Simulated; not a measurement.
## Where V_Cs puts its levels in the gap of CsHgF3 (Pm-3m)

Aim: at which Fermi levels does V_Cs in CsHgF3 (Pm-3m) change its charge? The model is a cell of 40 host atoms with 1 Cs taken out.

Calculated with an electronic-structure code; place-levels on PBEsol runs: charge-transition levels and formation energies with image-charge correction and potential alignment at the atomic sites.

**1. Starting point**

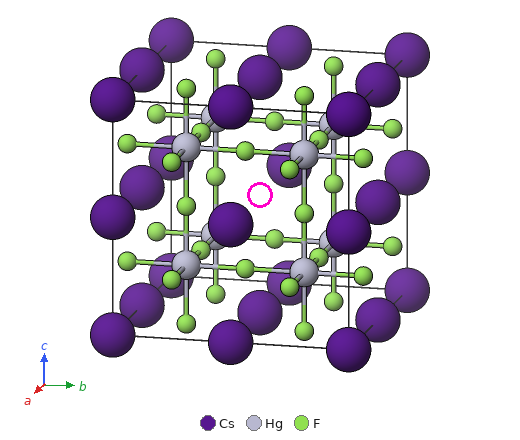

The cell as given, slightly off an axis (caesium purple, mercury light grey, fluorine green). A ring marks the centre wherever it is empty. Some periodic images of atoms are drawn too.

The cell holds 39 atoms: 7 Cs, 8 Hg and 24 F. Cell: a = 9.143 Å, b = 9.143 Å, c = 9.143 Å, α = 90.0°, β = 90.0°, γ = 90.0°. It derives from CsHgF3 (space group Pm-3m). Nearest the centre at fractional (0.500, 0.500, 0.500): F39 at 3.23 Å, F28 at 3.23 Å, F35 at 3.23 Å, F29 at 3.23 Å, F19 at 3.23 Å, F20 at 3.23 Å, F15 at 3.23 Å, F9 at 3.23 Å.

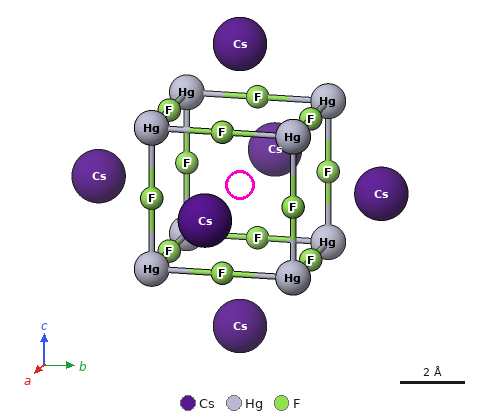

The atoms within 5 Å of the centre. A ring marks the centre wherever it is empty.

Screening for the image-charge correction: ε∞ = 3.33, ε0 = 15.26, computed on the host (DFPT, PBEsol).

The cell's shortest repeat is 9.1 Å.

**2. What was run first**

Levels follow from differences of total energies between charge states, each relaxed by itself.

Each atom starts 0.08 Å or so off its site in a random direction: a symmetric start keeps its symmetry, and would miss off-centre moves and Jahn–Teller distortions. Forces are taken at the zone centre alone. The cell holds 1 electron more than the neutral one, with a uniform background that keeps it neutral on the whole.

One state's input; the others differ in charge, spin, start and seed, and in occupations where the table says so.

Contents of qm1.relax/input.yaml:

```yaml
crystal:
  lattice:
    - [9.1429157, 0.0, 0.0]
    - [0.0, 9.1429157, 0.0]
    - [0.0, 0.0, 9.1429157]
  atoms:
    - { symbol: Cs, position: [0.0, 0.0, 0.0] }
    - { symbol: Hg, position: [0.25, 0.25, 0.25] }
    - { symbol: F, position: [0.0, 0.25, 0.25] }
    - { symbol: F, position: [0.25, 0.25, 0.0] }
    - { symbol: F, position: [0.25, 0.0, 0.25] }
    - { symbol: Cs, position: [0.0, 0.0, 0.5] }
    - { symbol: Hg, position: [0.25, 0.25, 0.75] }
    - { symbol: F, position: [0.0, 0.25, 0.75] }
    - { symbol: F, position: [0.25, 0.25, 0.5] }
    - { symbol: F, position: [0.25, 0.0, 0.75] }
    - { symbol: Cs, position: [0.0, 0.5, 0.0] }
    - { symbol: Hg, position: [0.25, 0.75, 0.25] }
    - { symbol: F, position: [0.0, 0.75, 0.25] }
    - { symbol: F, position: [0.25, 0.75, 0.0] }
    - { symbol: F, position: [0.25, 0.5, 0.25] }
    - { symbol: Cs, position: [0.0, 0.5, 0.5] }
    - { symbol: Hg, position: [0.25, 0.75, 0.75] }
    - { symbol: F, position: [0.0, 0.75, 0.75] }
    - { symbol: F, position: [0.25, 0.75, 0.5] }
    - { symbol: F, position: [0.25, 0.5, 0.75] }
    - { symbol: Cs, position: [0.5, 0.0, 0.0] }
    - { symbol: Hg, position: [0.75, 0.25, 0.25] }
    - { symbol: F, position: [0.5, 0.25, 0.25] }
    - { symbol: F, position: [0.75, 0.25, 0.0] }
    - { symbol: F, position: [0.75, 0.0, 0.25] }
    - { symbol: Cs, position: [0.5, 0.0, 0.5] }
    - { symbol: Hg, position: [0.75, 0.25, 0.75] }
    - { symbol: F, position: [0.5, 0.25, 0.75] }
    - { symbol: F, position: [0.75, 0.25, 0.5] }
    - { symbol: F, position: [0.75, 0.0, 0.75] }
    - { symbol: Cs, position: [0.5, 0.5, 0.0] }
    - { symbol: Hg, position: [0.75, 0.75, 0.25] }
    - { symbol: F, position: [0.5, 0.75, 0.25] }
    - { symbol: F, position: [0.75, 0.75, 0.0] }
    - { symbol: F, position: [0.75, 0.5, 0.25] }
    - { symbol: Hg, position: [0.75, 0.75, 0.75] }
    - { symbol: F, position: [0.5, 0.75, 0.75] }
    - { symbol: F, position: [0.75, 0.75, 0.5] }
    - { symbol: F, position: [0.75, 0.5, 0.75] }
  host:
    repeats: [2, 2, 2]
    atoms:
      - { symbol: Cs, position: [0.0, 0.0, 0.0] }
      - { symbol: Hg, position: [0.5, 0.5, 0.5] }
      - { symbol: F, position: [0.0, 0.5, 0.5] }
      - { symbol: F, position: [0.5, 0.5, 0.0] }
      - { symbol: F, position: [0.5, 0.0, 0.5] }
total_charge: -1
basis:
  ecutwfc: 420
  xc_grid: 2
hamiltonian:
  xc: pbesol
kpoints:
  mp_grid: { grid: [1, 1, 1] }
scf:
  occupations: { method: fixed }
  max_iter: 60
output:
  forces: true
  charged_corrections:
    epsilon: 3.33
    static_epsilon: 15.26
    defect_position: [0.5, 0.5, 0.5]
relax:
  f_tol: 0.01
  max_steps: 80
  random_displacement: { amplitude: 0.08, seed: 7922 }
checkpoint:
  write: "../qm1.relax.run"
  compress: false
  write_wavefunctions: true
  write_every: 100000
```

Run with:

```
$ dft run input.yaml --threads 4 --pin off --max-ram 6594MiB --backend cpu --events-out ev --progress --plain --runs-dir out
```

Defect states can disperse in a cell of this size, so the energy is taken again at a 2×2×2 shifted mesh, on the relaxed structure.

The run of this state that the levels use, under PBEsol:

Contents of qm1.point/input.yaml:

```yaml
crystal:
  checkpoint: "../qm1.relax.run"
  host: checkpoint
total_charge: -1
basis:
  ecutwfc: 420
  xc_grid: 2
hamiltonian:
  xc: pbesol
kpoints:
  mp_grid: { grid: [2, 2, 2], shift: [0.5, 0.5, 0.5] }
scf:
  occupations: { method: fermi_dirac, width: 0.01 }
  max_iter: 60
output:
  forces: true
  eigenvalues: true
  charged_corrections:
    epsilon: 3.33
    static_epsilon: 15.26
    defect_position: [0.5, 0.5, 0.5]
  eigenstates: { localisation: true }
  populations: true
  band_densities: [{ bands: [v1, v1] }, { bands: [c1, c1] }]
  write_density: true
  write_potential: true
  volumetric_format: npy
checkpoint:
  read: "../qm1.relax.run"
  write: "../qm1.point.run"
  compress: false
  write_wavefunctions: false
  write_every: 100000
```

Relaxations under PBEsol at the zone centre alone; times on 4 threads of Arm Neoverse V2, shared host:

| charge | moment (μB) | occupations | outcome | steps | largest displacement against the far atoms (Å) | time |
| --- | --- | --- | --- | --- | --- | --- |
| −1 | 0 | fixed | converged | 13 | 0.23 | 46 s |
| 0 | 1 | fixed | not converged | - | - | 34 s |
| 0 | 1 | fermi-dirac | converged | 12 | 0.24 | 3.1 min |
| +1 | 0 | fixed | not converged | - | - | 13 s |
| +1 | 0 | fermi-dirac | converged | 9 | 0.21 | 70 s |
| +1 | 2 | fixed | not converged | - | - | 29 s |
| +1 | 2 | fermi-dirac | converged | 10 | 0.24 | 2.2 min |

Single points under PBEsol at a 2×2×2 shifted mesh; times on 4 threads of Arm Neoverse V2, shared host:

| charge | moment (μB) | occupations | outcome | time |
| --- | --- | --- | --- | --- |
| −1 | 0 | fermi-dirac | converged | 52 s |
| 0 | 1 | fermi-dirac | converged | 2.7 min |
| +1 | 0 | fermi-dirac | converged | 53 s |
| +1 | 2 | fermi-dirac | converged | 2.4 min |

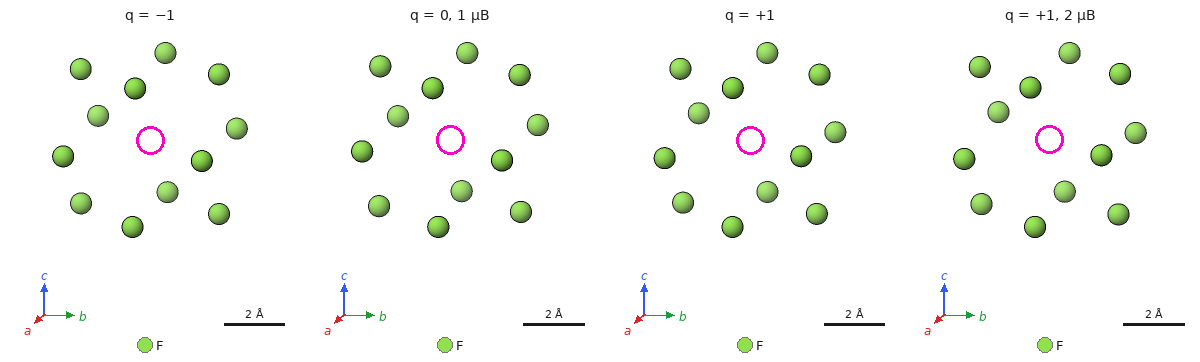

The structures near the centre after relaxation with PBEsol, by charge. A ring marks the centre wherever it is empty. Bonds to atoms that aren't drawn are left out.

Distances (Å) from the ideal centre to the nearest atoms after relaxation with PBEsol:

| charge | moment (μB) | 1. | 2. | 3. | 4. | 5. | 6. |
| --- | --- | --- | --- | --- | --- | --- | --- |
| −1 | 0 | F 3.33 | F 3.35 | F 3.38 | F 3.38 | F 3.39 | F 3.40 |
| 0 | 1 | F 3.35 | F 3.36 | F 3.36 | F 3.36 | F 3.37 | F 3.37 |
| +1 | 0 | F 3.32 | F 3.33 | F 3.33 | F 3.34 | F 3.34 | F 3.34 |
| +1 | 2 | F 3.32 | F 3.33 | F 3.33 | F 3.34 | F 3.35 | F 3.36 |

**3. Levels against the band edges, PBEsol**

A charged cell interacts with its images and the background, and its potential has another zero than the host's. place-levels removes the first by a point-charge model, screened by the static dielectric constant since the ions have relaxed around the charge, and the second by comparing potentials at atoms far from the defect.

The host is a run of the defect-free crystal in the same cutoffs, grids and k-points, so that basis and sampling errors cancel in part in the differences. The host is run in a cell of 5 atoms on a matching mesh. Its band edges are searched through the zone by a band path, so the gap is smaller than, or equal to, that on the mesh. Chemical potentials are energies per atom of Cs (bcc), run with the same functional and cutoff.

Contents of levels.point.yaml:

```yaml
host:
  run: host.point.run
states: [qm1.point.run, q0_M1.point.run, qp1.point.run, qp1_M2.point.run]
geometry_from:
  qm1.point.run: qm1.relax.run
  q0_M1.point.run: q0_M1.relax_smeared.run
  qp1.point.run: qp1.relax_smeared.run
  qp1_M2.point.run: qp1_M2.relax_smeared.run
chemical_potentials:
  Cs:
    energy: -5585.796162
    dataset: <sha256 of the dataset>
```

Run with:

```
$ dft place-levels levels.point.yaml -- --threads 4 --pin off --max-ram 6594MiB
```

Numbers of over 12 decimals in the logs are rounded to 6 here.

What it wrote:

```text
[... repeated set-up lines and file paths are left out, and long positions are rounded to six places ...]
(+1/0) 0.001 eV beneath the valence edge (-0.255 eV without the band-filling correction), in the valence band
(0/-1) 0.000 eV above the valence edge (-0.244 eV without the band-filling correction), 0.529 eV under the conduction edge
formation energy of charge +1: +4.956 eV with the Fermi level at the valence edge
formation energy of charge 0: +4.955 eV with the Fermi level at the valence edge
formation energy of charge -1: +4.955 eV with the Fermi level at the valence edge
  edges by pbesol, gap 0.529 eV; the host is sampled to repeats of 25.86 Å
  the defect's cells are sampled to repeats of 25.86 Å, like sampling
  charge +1: -167668.0471 eV with its correction of -0.671 eV, at epsilon 15.26, aligned at sites: -0.8170 eV, mean over 19 atomic sites at or beyond 4.57 Å from the defect at [0.5000, 0.5000, 0.5000], with +0.000000 for the charge's moments and without [...]
  states[3] (qp1_M2.point.run): levels filled in part (TS 0.001 eV): its energy is of no whole electron's
  charge 0: +0.000 eV for its dipole among its images, +1.073 omitted
  states[1] (q0_M1.point.run): levels filled in part (TS 0.016 eV): its energy is of no whole electron's
  charge -1: -167657.3536 eV with its correction of +0.718 eV, at epsilon 15.26, aligned at sites: -0.5712 eV, mean over 19 atomic sites at or beyond 4.57 Å from the defect at [0.5000, 0.5000, 0.5000], with +0.000000 for the charge's moments and without [...]
  charge +1: states[2] (qp1.point.run) stands 0.037 eV higher, with a moment of 0.00 μB against 2.00
  states[2] (qp1.point.run): levels filled in part (TS 0.007 eV): its energy is of no whole electron's
  of states[3] (qp1_M2.point.run): how wide its charge is, is not read beside other atoms or cores, and a band state would take no correction. [...]
  of states[1] (q0_M1.point.run): a band-filling correction moves a carrier to the host's band edge, which changes its energy by -0.244 eV; [...]
  of states[0] (qm1.point.run): how wide its charge is, is not read beside other atoms or cores, and a band state would take no correction. [...]
  of states[2] (qp1.point.run): how wide its charge is, is not read beside other atoms or cores, and a band state would take no correction. [...]
```

Run time: 0.18 s. Hardware: 4 threads of Arm Neoverse V2, shared host.

Under PBEsol the gap is 0.53 eV, (+1/0) 0.00 (with band filling), (0/−1) 0.00 (with band filling) eV.

Levels between the charges placed, in eV above the valence top:

|  | gap (eV) | (+1/0) | (0/−1) |
| --- | --- | --- | --- |
| PBEsol | 0.53 | 0.00 | 0.00 |

Corrections by state:

| charge | moment (μB) | image terms and alignment (eV) | band filling (eV) | ε used | over the lowest of its charge, as the program ranks them, band filling apart (eV) |
| --- | --- | --- | --- | --- | --- |
| +1 | 2.0 | -0.671 | -0.498 | 15.26 | 0.000 |
| 0 | 1.0 | 0.000 | -0.244 | - | 0.000 |
| −1 | 0.0 | 0.718 | - | 15.26 | 0.000 |
| +1 | 0.0 | -0.668 | - | 15.26 | 0.037 |

From the program's caveats on the states, each cut to its opening words:

- charge +1 (2 μB), −1, +1: how wide its charge is, is not read beside other atoms or cores, and a band state would take no correction
- charge +1 (2 μB): a band-filling correction moves a carrier to the host's band edge, which changes its energy by -0.498 eV
- charge +1 (2 μB): the host's ions (past the first shell or, of a walk that freed a part, those that it held) aren't shown at rest: they stand up to 0.243 Å off their sites, 0.81 [...]
- charge 0 (1 μB): a band-filling correction moves a carrier to the host's band edge, which changes its energy by -0.244 eV
- charge 0 (1 μB): its alignment with the host at atomic sites is doubtful: the mean over the far sites moves by -0.0975 eV from their farther parts to their nearer, more than [...]
- charge 0 (1 μB): the far atoms show a dipole or second moment of the defect's charge, for which the correction takes or leaves out 1.073 eV: further moments aren't read, and [...]
- charge −1: its alignment with the host at atomic sites is doubtful: the mean over the far sites moves by -0.2369 eV from their farther parts to their nearer, more than [...]
- charge −1: the host's ions (past the first shell or, of a walk that freed a part, those that it held) aren't shown at rest: they stand up to 0.227 Å off their sites, 0.76 [...]

Chemical potentials of the elements' reference phases, run alike. Formation energy by charge state (elemental references; gap 0.53 eV):

| charge | at valence top (eV) | at conduction bottom (eV) | correction included (eV) |
| --- | --- | --- | --- |
| +1 | 4.96 | 5.48 | -1.17 |
| 0 | 4.95 | 4.95 | -0.24 |
| −1 | 4.95 | 4.43 | 0.72 |

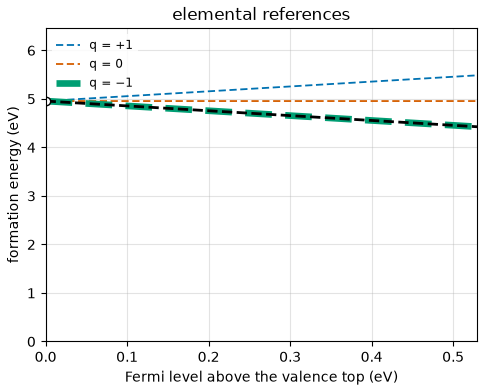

Formation energy against Fermi level; the thick line follows the lowest charge state and circles mark the transition levels.

The charge transition levels (eV, zero at the valence-band top of the host):

|  | conduction bottom | valence top |
| --- | --- | --- |
| V_Cs | 0.53 | 0.00 |

|  | level | energy (eV) |
| --- | --- | --- |
| V_Cs | (+1/0) | 0.00 |
| V_Cs | (0/−1) | 0.00 |

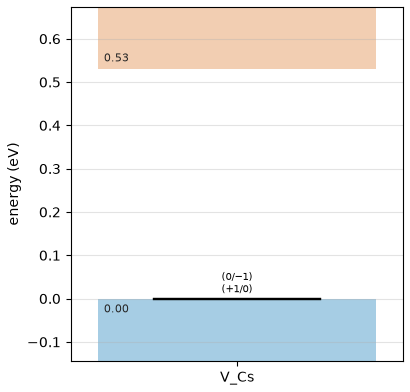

Charge transition levels. Shaded: valence and conduction bands.

**4. place-levels, LDA**

LDA on the same structure is run to see how far the result rests on the functional, though not on the errors that semilocal functionals share; the sampling changes too, to the zone centre alone, so differences hold both changes.

qm1.lda/input.yaml, as its differences from qm1.point/input.yaml of step 2:

```diff
@@ -8,5 +8,5 @@
 hamiltonian:
-  xc: pbesol
+  xc: lda
 kpoints:
-  mp_grid: { grid: [2, 2, 2], shift: [0.5, 0.5, 0.5] }
+  mp_grid: { grid: [1, 1, 1] }
 scf:
@@ -28,4 +28,3 @@
 checkpoint:
-  read: "../qm1.relax.run"
-  write: "../qm1.point.run"
+  write: "../qm1.lda.run"
   compress: false
```

It took 7.2 s on 4 threads; peak memory 0.82 GiB; 26 s of CPU time.

Contents of levels.lda.yaml:

```yaml
host:
  run: host.lda.run
states: [qm1.lda.run, q0_M1.lda.run, qp1.lda.run, qp1_M2.lda.run]
geometry_from:
  qm1.lda.run: qm1.relax.run
  q0_M1.lda.run: q0_M1.relax_smeared.run
  qp1.lda.run: qp1.relax_smeared.run
  qp1_M2.lda.run: qp1_M2.relax_smeared.run
chemical_potentials:
  Cs:
    energy: -5504.867426
    dataset: <sha256 of the dataset>
```

Run with:

```
$ dft place-levels levels.lda.yaml -- --threads 4 --pin off --max-ram 6594MiB
```

What it wrote:

```text
(+1/0) 0.071 eV above the valence edge, 0.379 eV under the conduction edge
(0/-1) 0.203 eV above the valence edge, 0.246 eV under the conduction edge
formation energy of charge +1: +4.831 eV with the Fermi level at the valence edge
formation energy of charge 0: +4.902 eV with the Fermi level at the valence edge
formation energy of charge -1: +5.105 eV with the Fermi level at the valence edge
  edges by lda, gap 0.449 eV; the host is sampled to repeats of 9.14 Å
[... the lines on each state left out ...]
```

It took 0.18 s on 4 threads.

Under LDA the gap is 0.45 eV, (+1/0) 0.07, (0/−1) 0.20 eV; the stage before (PBEsol, at other k-points) gave a gap of 0.53 eV and levels within 0.20 eV of these.

**5. Side by side**

Levels between neighbouring charges, in eV above each run's own valence top:

|  | gap (eV) | (+1/0) | (0/−1) | CPU time a state at this stage (restarts are quicker than cold starts) |
| --- | --- | --- | --- | --- |
| PBEsol, 2×2×2 shifted mesh | 0.53 | 0.00 | 0.00 | 6.7 min |
| LDA on PBEsol structures, zone centre alone | 0.45 | 0.07 | 0.20 | 75 s |

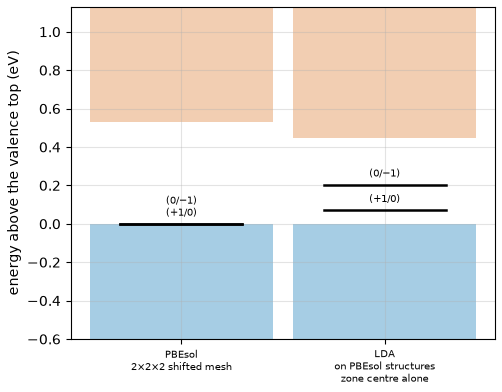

Levels between stable charges at each rung, each against its own band edges (shaded).

**6. Results**

```
gap of the host                                                             : 0.53 eV (PBEsol)
level (plus 1/0)                                                            : 0.00 eV below the valence top (-0.26 eV above the valence top without the band-filling term)
level (0/minus 1)                                                           : 0.00 eV above the valence top (-0.24 eV above the valence top without the band-filling term)
lowest of the charges placed, just above the valence top (0.02 eV)          : −1
lowest of the charges placed, just below the conduction bottom (0.02 eV)    : −1
lowest formation energy at mid-gap of the charges run, elemental references : 4.69 eV
```

**Reading.** Of the charges placed (−1, 0 and +1), −1 is the lowest from 0.02 eV above the valence top to 0.02 eV below the conduction bottom, a gap of 0.53 eV. Charges below −1 were not placed, so these runs say nothing of levels that involve them. States placed: +1 at 2 μB and 0 μB; 0 at 1 μB; −1 at 0 μB. Other spin states or structures, where not listed, weren't placed. The program finds carriers beyond a band edge of the host and adds a band-filling term at charge 0 (-0.24 eV) and +1 (-0.50 eV); steps to such a charge show no bound level, and a defect level inside a band would be read the same way. The program doubts the alignment of potentials for at least one state, a sign that the cell is small. Limits: PBEsol makes the gap too small and tends to spread out bound carriers; where a gas molecule sets a chemical potential or the host's formation energy, its binding is uncorrected; spin–orbit coupling, which can matter with heavy atoms, is left out; force components of up to 0.30 eV/Å remain in a run at the final settings.

[Logs are printed without paths, hosts, clocks, repeated set-up lines and the standing remarks that a program may print on its own settings, such as how far it seeks lower states.]

[Hosts, paths, dates, database ids (printed as entryN), source tags and the programs' standing remarks are cut or masked in the printed files.]

[Where a table of states has a column of steps, it counts the stored structures, which are thinned; the runs took as many ionic steps or more.]

[A defect's name tells the site on which it was built; relaxed atoms can leave that site.]

[For some hosts the program warned that the k-mesh of the response run may be too coarse for force constants and the static dielectric constant; such warnings are not shown here.]
